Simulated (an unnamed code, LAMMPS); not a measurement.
**What do other settings change for ionic liquid MMIM+ methanesulfonate with water at 350 K (132 atoms)?**

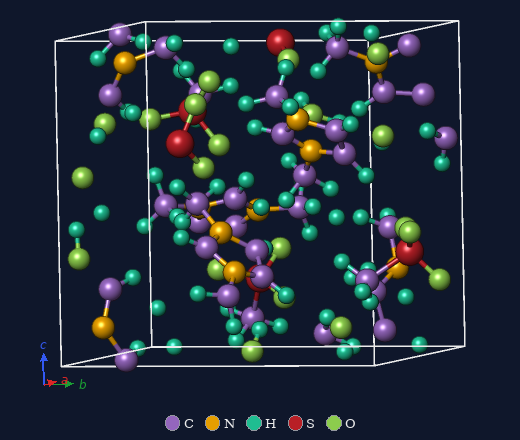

The cell (carbon purple, nitrogen orange, hydrogen teal, sulfur red, oxygen green). Bonds to atoms that aren't drawn are left out. Some periodic images of atoms are drawn too.

Density of this cell: 1.25 g/cm³. The cell holds 132 atoms: 30 C, 10 N, 68 H, 5 S and 19 O. Its edges and angles: a = 11.116 Å, b = 11.116 Å, c = 11.116 Å, α = 90.0°, β = 90.0°, γ = 90.0°. 5 MMIM+, 5 methanesulfonate, 4 H2O placed at random, at 1.25 g/cm³; overlaps pushed apart, then 10 ps at 700 K with MMFF94 bonds, angles, torsions, charges and radii (Halgren, J. Comput. Chem. 17, 490 (1996)) in harmonic and 12-6 forms; SPC/E water (Berendsen, Grigera and Straatsma, J. Phys. Chem. 91, 6269 (1987)); charges of ions scaled by 0.8. Snapshot after 30 ps at 350 K and fixed volume.

Geometry: as built.

Reference run: Kohn-Sham DFT, PBE+D4, PAW (set soft_2), plane waves (unnamed code), cutoff 420 eV, Γ point, fixed occupations.

```
r.m.s. force component                           : 1.096 eV/Å
pressure                                         : 2.839 GPa
gap (highest filled to lowest empty level) : 2.908 eV
SCF cycles                                       : 10
time                                             : 7.3 s on 8 threads of Intel Xeon Platinum 8488C (Sapphire Rapids), shared host
```

**Question.** The same geometry is run again with each of these changes. How far do the results move, and how long does each run take?
- cutoff 350 eV
- support functions high
- functional r2SCAN+D4 (500 eV)
- functional PBE0+D4
- functional BLYP+D4
- accuracy high

Each row is set against the plane-wave reference (Kohn-Sham DFT, PBE+D4, PAW (set soft_2), plane waves; r.m.s. force component 1.10 eV/Å). Energies are set beside the reference only for runs with its functional, potentials and electron count. The program adds a Pulay correction for the finite basis to its stress, so pressure follows the cutoff otherwise than in a code without one. Times are for 8 threads of Intel Xeon Platinum 8488C (Sapphire Rapids), shared host. The reference's time includes ELF and grids, which some other runs skip.

| run | Δ force, r.m.s. (meV/Å) | share of r.m.s. force (%) | Δ energy (meV/atom) | Δ pressure (GPa) | Δ gap (eV) | cycles | time | host memory (GiB) |
| --- | --- | --- | --- | --- | --- | --- | --- | --- |
| reference | - | - | - | - | - | 10 | 7.3 s | 1.7 |
| cutoff 350 eV | 21.2 | 1.93 | 29.5 | 0.143 | 0.0052 | 10 | 5.8 s | 1.5 |
| support functions high | 5.77 | 0.526 | -4.13 | -0.0368 | -6.0e-4 | 19 | 2.7 min | 8.7 |
| functional r2SCAN+D4 (500 eV) | 207 | 18.9 | - | -2.22 | 0.491 | 10 | 19 s | 4.1 |
| functional PBE0+D4 | 311 | 28.4 | - | -3.17 | 2.55 | 19 | 72 s | 3.7 |
| functional BLYP+D4 | 128 | 11.7 | - | 0.107 | 0.0356 | 17 | 12 s | 1.7 |
| accuracy high | 0.015 | 0.0014 | 0 | 0 | 0 | 13 | 6.8 s | 1.9 |

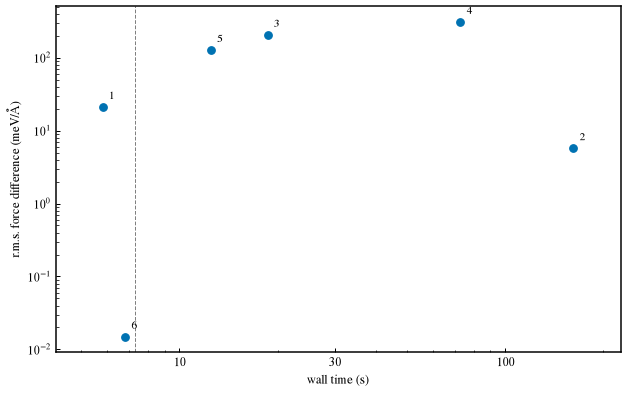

Force difference from the reference against wall time; the dashed line marks the reference's time. Points: 1 cutoff 350 eV; 2 support functions high; 3 functional r2SCAN+D4 (500 eV); 4 functional PBE0+D4; 5 functional BLYP+D4; 6 accuracy high.

Among the changes of functional, dispersion, potentials or spin set against this reference, functional PBE0+D4 moves the forces most, by 311 meV/Å r.m.s. (28 %). Among numerical settings the force difference runs from 0.015 meV/Å (accuracy high) to 21 meV/Å (cutoff 350 eV). At 132 atoms the run with support functions high takes roughly 22 times the time of plane waves (whose run also made extra analyses, so the like-for-like ratio is larger), in 19 SCF cycles against 10. In energy the support functions at preset levels lie below plane waves at 420 eV. Their grid holds more waves than that cutoff, so part of the difference is likely the reference's own basis error. The gap changes by +2.55 eV with PBE0 (besides, the parameters of the dispersion term change with the functional). 

[Logs are printed without paths, hosts, clocks, repeated set-up lines and the standing remarks that a program may print on its own settings, such as how far it seeks lower states.]

[Hosts, paths, dates, database ids (printed as entryN), source tags and the programs' standing remarks are cut or masked in the printed files.]

[The MMFF94 radii named for the starting cell were scaled by 0.96; in molecules described by MMFF94, hydrogen bound to N, O or S took a small fixed 12-6 site in their place.]
